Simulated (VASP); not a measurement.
# SnS2 (Berndtite-2T): what each functional gives, and what it costs, part 4 of 6

Wanted: bands and gap of SnS2 (Berndtite-2T) from one functional after another. LASPH is on for some levels and off for others; the table marks which. The start is a cell from a database of measured crystal structures.

VASP 6.6.1, plane waves and PAW; the level of theory is named at each step.

So far, least gap on mesh and path (eV): step 2 (bands, level LDA, k 4×4×3) 1.25; step 8 (bands, level HSE06, k 4×4×3) 2.33; step 9 (bands, level B3LYP, k 4×4×3) 2.68; step 10 (bands, level HSEsol, k 4×4×3) 2.23; step 11 (bands, level PBE0, k 4×4×3) 3.01.

The database entry behind the starting cell differs from later determinations by our own check (c about 0.5 % short), so it need not match the best structure at ambient conditions.

**12. Dielectric constant for the exchange share**

This step: PBE; plane waves and PAW (Sn_d, S) (VASP 6.6.1).

The share of exact exchange of the next level is the inverse of the dielectric constant, which this PBE response run supplies.

File INCAR:

```
SYSTEM = SnS2
PREC = Accurate
ENCUT = 400
EDIFF = 1E-08
NELM = 100
ISMEAR = 0
SIGMA = 0.01
LREAL = .FALSE.
ALGO = Normal
GGA = PE
NBANDS = 19
LORBIT = 11
LWAVE = .FALSE.
LCHARG = .FALSE.
KPAR = 4
LEPSILON = .TRUE.
```

File POSCAR:

```
SnS2
1.0
    3.6390000000      0.0000000000      0.0000000000
   -1.8195000000      3.1514664444      0.0000000000
    0.0000000000      0.0000000000      5.8680000000
Sn S
1 2
Direct
    0.0000000000      0.0000000000      0.0000000000
    0.3333333333      0.6666666667      0.2500000000
    0.6666666667      0.3333333333      0.7500000000
```

File KPOINTS:

```
Automatic mesh
0
Gamma
8 8 5
0 0 0
```

The projector-augmented-wave data sets are Sn_d and S (PBE family, release 64).

Started as:

```bash
mpirun -np 4 vasp_std
```

Numbers of over 12 decimals in the logs are rounded to 6 here.

Log:

```text
[... set-up lines as in an earlier step ...]
 entering main loop
       N       E                     dE             d eps       ncg     rms          rms(c)
DAV:   1     0.187583004421E+03    0.18758E+03   -0.10876E+04  1543   0.140E+03
DAV:   2     0.685370731577E+01   -0.18073E+03   -0.17453E+03  1640   0.347E+02
DAV:   3    -0.129844116718E+02   -0.19838E+02   -0.19332E+02  1903   0.110E+02
DAV:   4    -0.136280486599E+02   -0.64364E+00   -0.64268E+00  1874   0.209E+01
DAV:   5    -0.136457675479E+02   -0.17719E-01   -0.17717E-01  2167   0.346E+00    0.892E+00
DAV:   6    -0.131631698470E+02    0.48260E+00   -0.99339E-01  2332   0.112E+01    0.640E+00
DAV:   7    -0.131355625985E+02    0.27607E-01   -0.30814E-01  1886   0.361E+00    0.201E+00
DAV:   8    -0.131344397814E+02    0.11228E-02   -0.28719E-02  2052   0.173E+00    0.654E-01
DAV:   9    -0.131348138802E+02   -0.37410E-03   -0.27922E-03  1779   0.403E-01    0.165E-01
DAV:  10    -0.131348104784E+02    0.34019E-05   -0.36652E-04  2009   0.139E-01    0.680E-02
DAV:  11    -0.131348624771E+02   -0.51999E-04   -0.71119E-05  1670   0.523E-02    0.178E-02
DAV:  12    -0.131348640674E+02   -0.15903E-05   -0.34414E-06  2038   0.135E-02    0.160E-02
DAV:  13    -0.131348659189E+02   -0.18515E-05   -0.35682E-06  1670   0.136E-02    0.517E-03
DAV:  14    -0.131348659311E+02   -0.12232E-07   -0.88429E-08  2003   0.206E-03    0.147E-03
DAV:  15    -0.131348659119E+02    0.19189E-07   -0.18994E-08  1432   0.117E-03    0.562E-04
DAV:  16    -0.131348659102E+02    0.17894E-08   -0.86285E-09  1416   0.578E-04
   1 F= -.13134866E+02 E0= -.13134866E+02  d E =-.296288E-12
 Linear response reoptimize wavefunctions to high precision
DAV:   1    -0.131348659095E+02    0.69713E-09   -0.49598E-10  1116   0.228E-04
DAV:   2    -0.131348659095E+02   -0.45475E-12   -0.84309E-11   949   0.898E-05
 Linear response G [H, r] |phi>, progress :
  Direction:   1
       N       E                     dE             d eps       ncg     rms
RMM:   1    -0.470928869853E+02   -0.47093E+02    0.10182E+03  1818   0.306E+02
RMM:   2    -0.828444741835E+02   -0.35752E+02   -0.51388E+01  3122   0.422E+01
RMM:   3    -0.831718668153E+02   -0.32739E+00   -0.16336E+00  3050   0.120E+01
RMM:   4    -0.832533346810E+02   -0.81468E-01   -0.16571E-01  3218   0.370E+00
RMM:   5    -0.832626087361E+02   -0.92741E-02   -0.14434E-02  3304   0.140E+00
RMM:   6    -0.832659532106E+02   -0.33445E-02   -0.10146E-02  3390   0.547E-01
RMM:   7    -0.832660900638E+02   -0.13685E-03   -0.16427E-03  3343   0.238E-01
RMM:   8    -0.832662693236E+02   -0.17926E-03   -0.19038E-03  3446   0.968E-02
RMM:   9    -0.832662944431E+02   -0.25120E-04   -0.18778E-03  3451   0.448E-02
RMM:  10    -0.832662740979E+02    0.20345E-04   -0.13586E-03  3421   0.218E-02
RMM:  11    -0.832662741851E+02   -0.87156E-07    0.29756E-06  3254   0.119E-02
RMM:  12    -0.832662747838E+02   -0.59865E-06    0.12980E-04  2782   0.707E-03
RMM:  13    -0.832662754472E+02   -0.66342E-06    0.56116E-05  2461   0.480E-03
RMM:  14    -0.832662754043E+02    0.42876E-07   -0.27132E-05  2287   0.370E-03
RMM:  15    -0.832662751512E+02    0.25309E-06   -0.75118E-05  2171   0.310E-03
RMM:  16    -0.832662732479E+02    0.19033E-05    0.95634E-05  2028   0.282E-03
RMM:  17    -0.832662735978E+02   -0.34988E-06    0.24069E-05  2019   0.261E-03
RMM:  18    -0.832662740067E+02   -0.40894E-06    0.10891E-04  1992   0.252E-03
RMM:  19    -0.832662738042E+02    0.20250E-06   -0.28732E-05  1983   0.243E-03
RMM:  20    -0.832662741840E+02   -0.37979E-06    0.17790E-04  1949   0.241E-03
 Linear response G [H, r] |phi>, progress :
  Direction:   2
       N       E                     dE             d eps       ncg     rms
RMM:   1    -0.510902654322E+02   -0.51090E+02    0.96402E+02  1837   0.303E+02
RMM:   2    -0.812467997801E+02   -0.30157E+02   -0.48287E+01  3102   0.418E+01
RMM:   3    -0.817513957601E+02   -0.50460E+00   -0.18935E+00  3088   0.118E+01
RMM:   4    -0.818134897917E+02   -0.62094E-01   -0.19541E-01  3240   0.360E+00
RMM:   5    -0.818200943340E+02   -0.66045E-02   -0.25953E-02  3349   0.134E+00
RMM:   6    -0.818222511377E+02   -0.21568E-02   -0.98917E-03  3372   0.517E-01
RMM:   7    -0.818222850553E+02   -0.33918E-04    0.10683E-03  3413   0.225E-01
RMM:   8    -0.818224183340E+02   -0.13328E-03   -0.13043E-03  3457   0.907E-02
RMM:   9    -0.818224224330E+02   -0.40990E-05   -0.36940E-04  3486   0.416E-02
RMM:  10    -0.818224232880E+02   -0.85495E-06    0.70637E-04  3419   0.193E-02
RMM:  11    -0.818224217971E+02    0.14908E-05   -0.11226E-04  3269   0.100E-02
RMM:  12    -0.818224260964E+02   -0.42993E-05    0.48601E-05  2789   0.592E-03
RMM:  13    -0.818224239355E+02    0.21609E-05    0.59221E-05  2460   0.395E-03
RMM:  14    -0.818224245085E+02   -0.57293E-06    0.70726E-05  2240   0.300E-03
RMM:  15    -0.818224230467E+02    0.14617E-05    0.63082E-06  2124   0.257E-03
RMM:  16    -0.818224237203E+02   -0.67360E-06    0.11959E-06  2057   0.231E-03
RMM:  17    -0.818224233992E+02    0.32109E-06    0.33102E-04  2031   0.217E-03
RMM:  18    -0.818224252079E+02   -0.18087E-05   -0.11466E-05  1972   0.210E-03
RMM:  19    -0.818224249871E+02    0.22079E-06    0.78191E-05  1947   0.205E-03
RMM:  20    -0.818224240600E+02    0.92708E-06   -0.45723E-07  1914   0.201E-03
 Linear response G [H, r] |phi>, progress :
  Direction:   3
       N       E                     dE             d eps       ncg     rms
RMM:   1    -0.594505798243E+02   -0.59451E+02    0.93960E+02  1880   0.305E+02
RMM:   2    -0.819449680809E+02   -0.22494E+02   -0.47431E+01  3074   0.408E+01
RMM:   3    -0.824666092711E+02   -0.52164E+00   -0.19755E+00  3046   0.115E+01
RMM:   4    -0.825192005237E+02   -0.52591E-01   -0.19471E-01  3251   0.360E+00
RMM:   5    -0.825230152716E+02   -0.38147E-02   -0.45603E-03  3319   0.133E+00
RMM:   6    -0.825269446608E+02   -0.39294E-02   -0.82525E-03  3420   0.478E-01
RMM:   7    -0.825269558591E+02   -0.11198E-04    0.55353E-04  3358   0.198E-01
RMM:   8    -0.825271789402E+02   -0.22308E-03   -0.11187E-04  3393   0.771E-02
RMM:   9    -0.825271873712E+02   -0.84310E-05    0.29481E-04  3390   0.384E-02
RMM:  10    -0.825271981659E+02   -0.10795E-04   -0.34648E-05  3407   0.173E-02
RMM:  11    -0.825271972426E+02    0.92333E-06   -0.25786E-04  3128   0.981E-03
RMM:  12    -0.825271978633E+02   -0.62073E-06    0.43908E-05  2656   0.575E-03
RMM:  13    -0.825271979716E+02   -0.10827E-06   -0.44027E-05  2359   0.424E-03
RMM:  14    -0.825271978546E+02    0.11693E-06    0.33007E-05  2196   0.344E-03
RMM:  15    -0.825271979306E+02   -0.75922E-07   -0.28760E-05  2073   0.307E-03
[...]
RMM:  11    -0.152028969407E+01    0.27005E-09   -0.11821E-07  1480   0.232E-04
RMM:  12    -0.152028969786E+01   -0.37866E-08   -0.56815E-07  1327   0.203E-04
RMM:  13    -0.152028969404E+01    0.38221E-08    0.14382E-07  1235   0.189E-04
RMM:  14    -0.152028969803E+01   -0.39899E-08   -0.66068E-07  1088   0.180E-04
RMM:  15    -0.152028969579E+01    0.22362E-08    0.31006E-07  1037   0.174E-04
RMM:  16    -0.152028969702E+01   -0.12333E-08   -0.34557E-07   969   0.171E-04
RMM:  17    -0.152028969635E+01    0.66999E-09    0.76008E-07   905   0.167E-04
 change of polarisation eV/A/(eV/A) component  1 :     3.041    -0.758    -0.077
 dielectric tensor                  component  1 :     9.176    -2.038    -0.208
 Linear response to external field (no local field effect), progress :
  Direction:   2
       N       E                     dE             d eps       ncg     rms          rms(c)
RMM:   1    -0.642319280840E+00   -0.64232E+00    0.98248E-01  2018   0.970E+00
RMM:   2    -0.147347115421E+01   -0.83115E+00   -0.19097E-01  3087   0.223E+00
RMM:   3    -0.148206085848E+01   -0.85897E-02   -0.13212E-02  3057   0.508E-01
RMM:   4    -0.148219495589E+01   -0.13410E-03   -0.80696E-04  3139   0.149E-01
RMM:   5    -0.148223444987E+01   -0.39494E-04   -0.19101E-04  3201   0.452E-02
RMM:   6    -0.148223650529E+01   -0.20554E-05   -0.10949E-05  3219   0.135E-02
RMM:   7    -0.148223697235E+01   -0.46707E-06   -0.27743E-06  3241   0.472E-03
RMM:   8    -0.148223700167E+01   -0.29321E-07   -0.31211E-07  3093   0.140E-03
RMM:   9    -0.148223699647E+01    0.51997E-08   -0.30998E-07  2572   0.559E-04
RMM:  10    -0.148223700979E+01   -0.13312E-07   -0.39111E-07  1873   0.301E-04
RMM:  11    -0.148223700964E+01    0.15018E-09   -0.20365E-07  1518   0.214E-04
RMM:  12    -0.148223701032E+01   -0.68666E-09   -0.34175E-08  1304   0.175E-04
 change of polarisation eV/A/(eV/A) component  2 :    -0.758     2.964    -0.298
 dielectric tensor                  component  2 :    -2.038     8.971    -0.802
 Linear response to external field (no local field effect), progress :
  Direction:   3
       N       E                     dE             d eps       ncg     rms          rms(c)
RMM:   1    -0.625554869171E+00   -0.62555E+00    0.47352E-01  2130   0.917E+00
RMM:   2    -0.136163401773E+01   -0.73608E+00   -0.18322E-01  3091   0.225E+00
RMM:   3    -0.137014994184E+01   -0.85159E-02   -0.75080E-03  3036   0.459E-01
RMM:   4    -0.137031671885E+01   -0.16678E-03   -0.50237E-04  3072   0.121E-01
RMM:   5    -0.137033208082E+01   -0.15362E-04   -0.47165E-05  3171   0.327E-02
RMM:   6    -0.137033295703E+01   -0.87621E-06   -0.46830E-06  3147   0.101E-02
RMM:   7    -0.137033310266E+01   -0.14563E-06   -0.16175E-06  3185   0.336E-03
RMM:   8    -0.137033311924E+01   -0.16578E-07   -0.88449E-07  2991   0.118E-03
RMM:   9    -0.137033311897E+01    0.26278E-09   -0.13276E-06  2520   0.519E-04
RMM:  10    -0.137033312224E+01   -0.32611E-08   -0.20575E-07  1865   0.319E-04
RMM:  11    -0.137033312350E+01   -0.12599E-08    0.49436E-08  1580   0.244E-04
 change of polarisation eV/A/(eV/A) component  3 :    -0.077    -0.298     2.741
 dielectric tensor                  component  3 :    -0.208    -0.802     8.369
 Linear response to external field, progress :
  Direction:   1
       N       E                     dE             d eps       ncg     rms          rms(c)
RMM:   1    -0.628652823077E+00   -0.62865E+00    0.12150E+00  4782   0.983E+00
RMM:   2    -0.149249352394E+01   -0.86384E+00   -0.19088E-01  7162   0.228E+00    0.225E+00
RMM:   3    -0.141732193085E+01    0.75172E-01   -0.10942E-01  6758   0.157E+00    0.115E+00
RMM:   4    -0.146125522913E+01   -0.43933E-01   -0.87414E-02  7236   0.133E+00    0.357E-01
RMM:   5    -0.149400786320E+01   -0.32753E-01   -0.70682E-03  6868   0.460E-01    0.120E-01
RMM:   6    -0.149211465894E+01    0.18932E-02   -0.80763E-04  6819   0.156E-01    0.405E-02
RMM:   7    -0.149430965507E+01   -0.21950E-02   -0.43505E-04  7589   0.871E-02    0.208E-02
RMM:   8    -0.149463140874E+01   -0.32175E-03   -0.44129E-05  6779   0.306E-02    0.648E-03
RMM:   9    -0.149479467265E+01   -0.16326E-03   -0.35242E-06  7630   0.129E-02    0.149E-03
RMM:  10    -0.149479478160E+01   -0.10894E-06    0.55704E-06  7461   0.385E-03    0.481E-04
RMM:  11    -0.149478364472E+01    0.11137E-04    0.54019E-07  7437   0.124E-03    0.202E-04
RMM:  12    -0.149478791361E+01   -0.42689E-05    0.58981E-07  7362   0.628E-04    0.327E-05
RMM:  13    -0.149478716979E+01    0.74381E-06   -0.64947E-07  5965   0.236E-04    0.221E-05
RMM:  14    -0.149478665498E+01    0.51481E-06   -0.15761E-07  3990   0.152E-04    0.975E-06
 change of polarisation eV/A/(eV/A) component  1 :     2.770    -0.580     0.014
 dielectric tensor                  component  1 :     8.448    -1.559     0.038
 Linear response to external field, progress :
  Direction:   2
       N       E                     dE             d eps       ncg     rms          rms(c)
RMM:   1    -0.632184810824E+00   -0.63218E+00    0.11797E+00  4713   0.974E+00
RMM:   2    -0.149242727855E+01   -0.86024E+00   -0.19585E-01  7173   0.226E+00    0.225E+00
RMM:   3    -0.141739910691E+01    0.75028E-01   -0.10859E-01  6741   0.156E+00    0.116E+00
RMM:   4    -0.146174316790E+01   -0.44344E-01   -0.90847E-02  7257   0.135E+00    0.355E-01
RMM:   5    -0.149326010831E+01   -0.31517E-01   -0.71649E-03  6874   0.464E-01    0.116E-01
RMM:   6    -0.149197229879E+01    0.12878E-02   -0.10076E-03  6861   0.166E-01    0.350E-02
RMM:   7    -0.149425389813E+01   -0.22816E-02   -0.23100E-04  7732   0.719E-02    0.141E-02
RMM:   8    -0.149464833771E+01   -0.39444E-03   -0.71581E-06  7014   0.219E-02    0.492E-03
RMM:   9    -0.149482169703E+01   -0.17336E-03   -0.26499E-06  7258   0.745E-03    0.100E-03
RMM:  10    -0.149479088045E+01    0.30817E-04    0.11757E-06  7604   0.269E-03    0.460E-04
RMM:  11    -0.149478237813E+01    0.85023E-05    0.67286E-07  7341   0.971E-04    0.147E-04
RMM:  12    -0.149478605061E+01   -0.36725E-05    0.50554E-07  7066   0.430E-04    0.312E-05
RMM:  13    -0.149478532933E+01    0.72128E-06    0.22564E-07  5767   0.201E-04    0.819E-06
 change of polarisation eV/A/(eV/A) component  2 :    -0.578     2.770     0.000
 dielectric tensor                  component  2 :    -1.554     8.448     0.000
 Linear response to external field, progress :
  Direction:   3
       N       E                     dE             d eps       ncg     rms          rms(c)
RMM:   1    -0.625554869171E+00   -0.62555E+00    0.47352E-01  2130   0.917E+00
RMM:   2    -0.136163360094E+01   -0.73608E+00   -0.18322E-01  3091   0.225E+00    0.293E+00
RMM:   3    -0.984184730140E+00    0.37745E+00   -0.43069E-01  2805   0.255E+00    0.102E+00
RMM:   4    -0.991156065092E+00   -0.69713E-02   -0.40352E-02  3019   0.932E-01    0.619E-01
RMM:   5    -0.101758214766E+01   -0.26426E-01   -0.14335E-02  2723   0.670E-01    0.142E-01
RMM:   6    -0.102141163045E+01   -0.38295E-02   -0.12960E-03  3147   0.212E-01    0.761E-02
RMM:   7    -0.102891926701E+01   -0.75076E-02   -0.46094E-04  2831   0.120E-01    0.305E-02
RMM:   8    -0.102860691681E+01    0.31235E-03   -0.26713E-05  3096   0.311E-02    0.180E-02
RMM:   9    -0.102873166652E+01   -0.12475E-03   -0.16750E-05  2889   0.167E-02    0.335E-03
RMM:  10    -0.102877391574E+01   -0.42249E-04    0.76353E-06  3150   0.622E-03    0.193E-03
RMM:  11    -0.102878448034E+01   -0.10565E-04    0.53507E-06  3045   0.244E-03    0.412E-04
RMM:  12    -0.102878806120E+01   -0.35809E-05    0.35288E-06  3292   0.784E-04    0.320E-04
RMM:  13    -0.102878943203E+01   -0.13708E-05    0.10750E-06  2791   0.361E-04    0.170E-04
RMM:  14    -0.102878943042E+01    0.16164E-08    0.28876E-06  2433   0.241E-04    0.588E-05
RMM:  15    -0.102878915983E+01    0.27059E-06    0.76769E-08  1566   0.190E-04    0.239E-05
RMM:  16    -0.102878908528E+01    0.74549E-07    0.13810E-06  1043   0.186E-04    0.858E-06
 change of polarisation eV/A/(eV/A) component  3 :    -0.102    -0.253     1.909
 dielectric tensor                  component  3 :    -0.273    -0.681     6.132
 Born effective charges drift removed
```

Run time: 3.9 min. Hardware: 4 MPI ranks of AMD EPYC 7R43, shared host; peak memory 1.2 GiB.

Parts of OUTCAR (step 12):

```text
   k-points           NKPTS =     40   k-points in BZ     NKDIM =     40   number of bands    NBANDS=     19

   NELECT =      26.0000    total number of electrons

  Total        1.8000076      1.8000076      1.6522762      0.0000000      0.0000000      0.0000000
  in kB       42.8548598     42.8548598     39.3376482      0.0000000      0.0000000      0.0000000
  external PRESSURE =      41.6824559 kB  Pullay stress =       0.0000000 kB

 POSITION                                       TOTAL-FORCE (eV/Angst)
 -----------------------------------------------------------------------------------
      0.00000      0.00000      0.00000        -0.000000     -0.000000     -0.000000
     -0.00000      2.10098      1.46700         0.000000      0.000000      0.242597
      1.81950      1.05049      4.40100        -0.000000     -0.000000     -0.242597
 -----------------------------------------------------------------------------------
    total drift:                               -0.000000      0.000000      0.000000

 MACROSCOPIC STATIC DIELECTRIC TENSOR (including local field effects in DFT)
 ------------------------------------------------------
           8.448198     0.000000     0.000000
           0.000000     8.448198    -0.000000
           0.000000    -0.000000     6.132458
 ------------------------------------------------------

 PIEZOELECTRIC TENSOR (including local field effects)  for field in x, y, z        (C/m^2)
          XX          YY          ZZ          XY          YZ          ZX
  --------------------------------------------------------------------------------
  x     0.00000     0.00000     0.00000     0.00000     0.00000     0.00000
  y     0.00000     0.00000     0.00000     0.00000     0.00000     0.00000
  z     0.00000     0.00000     0.00000     0.00000     0.00000     0.00000

 BORN EFFECTIVE CHARGES (including local field effects) (in |e|, cummulative output)
 ---------------------------------------------------------------------------------
 ion    1
    1     4.90165     0.00000     0.00000
    2     0.00000     4.90165     0.00000
    3     0.00000     0.00000     1.88098
 ion    2
    1    -2.45083     0.00000     0.00000
    2     0.00000    -2.45083     0.00000
    3     0.00000     0.00000    -0.94049
 ion    3
    1    -2.45083     0.00000     0.00000
    2     0.00000    -2.45083     0.00000
    3     0.00000     0.00000    -0.94049

[... 6 parts as in an earlier step ...]

[... 4 further parts left out ...]
```

Energies printed during the response cycles are not total energies of the cell. The dielectric response converges more slowly with the mesh than energies do, so tensor and charges may still move on a finer one. At this level the cell is under a pressure of 4.2 GPa, so at these settings it is away from equilibrium.

This step gave:

* irreducible k-points: 40
* Fermi energy: 4.843 eV
* pressure: 4.168 GPa
* valence top at k: 0, 0, 0
* conduction bottom at k: 0.5, 0, 0.4
* gap on the k-mesh: 1.469 eV
* least direct gap on the k-mesh: 1.950 eV

Electronic dielectric tensor with local fields:

```
8.45 0.00 0.00
0.00 8.45 0.00
0.00 0.00 6.13
```

Born effective charge (e), principal values of the symmetric part by kind of site:

```tsv
atom	atoms with these values	low	middle	high	mean
Sn1	1	1.88	4.90	4.90	3.89
S2	2	-2.45	-2.45	-0.94	-1.95
```

In full for Sn1:

```
4.90 0.00 0.00
0.00 4.90 0.00
0.00 0.00 1.88
```

Force by atom:

```tsv
atom	x (eV/Å)	y (eV/Å)	z (eV/Å)	size
Sn1	0.000	0.000	0.000	0.000
S2	0.000	0.000	0.243	0.243
S3	0.000	0.000	-0.243	0.243
```

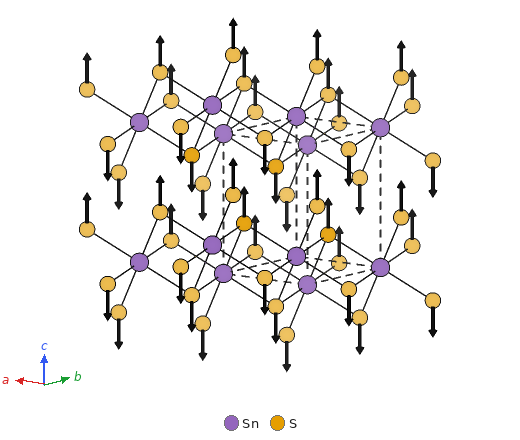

Force as arrows, the longest 0.243 eV/Å. 2×1×1 cells are drawn. Some periodic images of atoms are drawn too.

The Born charges sum to zero; the printed set may have that rule imposed, so this is no test.

(Part 4 of 6 ends here.)

[Lines on the potential files, build, host, timing and source positions are cut from VASP's logs without a mark.]

[Logs are printed without paths, hosts, clocks, repeated set-up lines and the standing remarks that a program may print on its own settings, such as how far it seeks lower states.]

[Hosts, paths, dates, database ids (printed as entryN), source tags and the programs' standing remarks are cut or masked in the printed files.]

[A measured line is paired with the nearest computed mode of its activity, which favours agreement.]

[In band tables of VASP the shares of atoms and orbitals are scaled to a sum of 1 inside the atoms' spheres.]
